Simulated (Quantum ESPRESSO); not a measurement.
# X-ray absorption near the C K edge of YNiC₂: what the core hole does

YNiC₂, orthorhombic, space group Amm2 (No. 38); a = 3.611 Å, b = 4.486 Å and c = 5.982 Å. The nearest neighbour of the absorbing C atom is C at 1.37 Å. The C K edge was computed with LDA in Quantum ESPRESSO's XSpectra, from dipole transitions into the empty bands. The lines are broadened by a Lorentzian of 0.4 eV half width that widens to 1.75 eV at 25 eV.

Both curves are for the same site and scaled to the same mean over the first 20 eV, so a change of the whole doesn't show. Each counts energy from its own Fermi level.

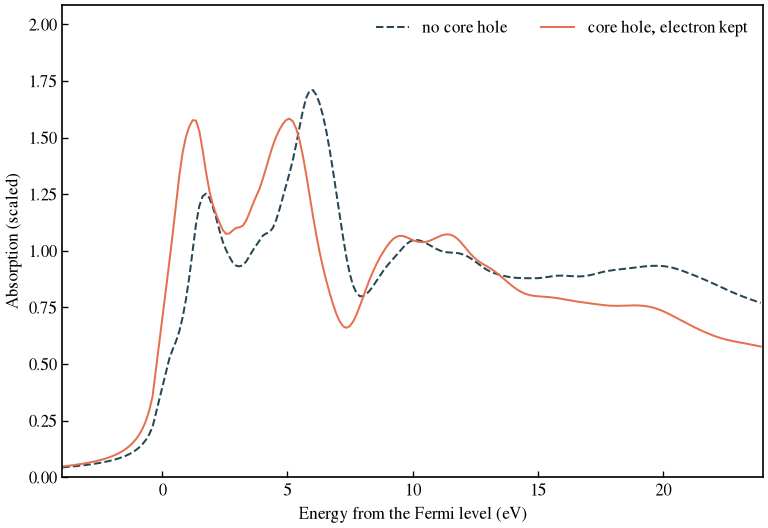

With the hole, the first 6 eV of the scaled curve hold 21 % more weight than without it. Point by point the curves differ by up to 42 % of the greatest height. One expects this: the hole pulls the empty states of its own atom down. The cell is small for a core hole: its images are 5.8 Å away. Part of the fall towards the end of the range may be lost weight, since the method's partial waves grow incomplete there. The run started from a magnetic order, but its moments vanished. The cell is a computed one, so distances may differ a little from measured ones.

What the underlying runs cost (YNiC2, cutoff 43 Ry), all on 4 MPI ranks of Arm Neoverse V1, shared host:

| program | run | level | atoms | k-mesh | core hole | wall time |
| --- | --- | --- | --- | --- | --- | --- |
| Quantum ESPRESSO's pw.x | SCF | LDA, spin-polarised | 4 | 7×8×8 | – | 41 s |
| Quantum ESPRESSO's xspectra.x | absorption spectrum | LDA | 4 | 8×8×8 | – | 3.7 min |
| Quantum ESPRESSO's pw.x | SCF | LDA, spin-polarised | 16 | 5×5×4 | XCH | 5 min |
| Quantum ESPRESSO's xspectra.x | absorption spectrum | LDA | 16 | 5×5×5 | XCH | 13 min |

Each time is that of one step. Some steps read the files of earlier runs, which need not all be listed here.

[This study's Quantum ESPRESSO runs used version 7.5.]
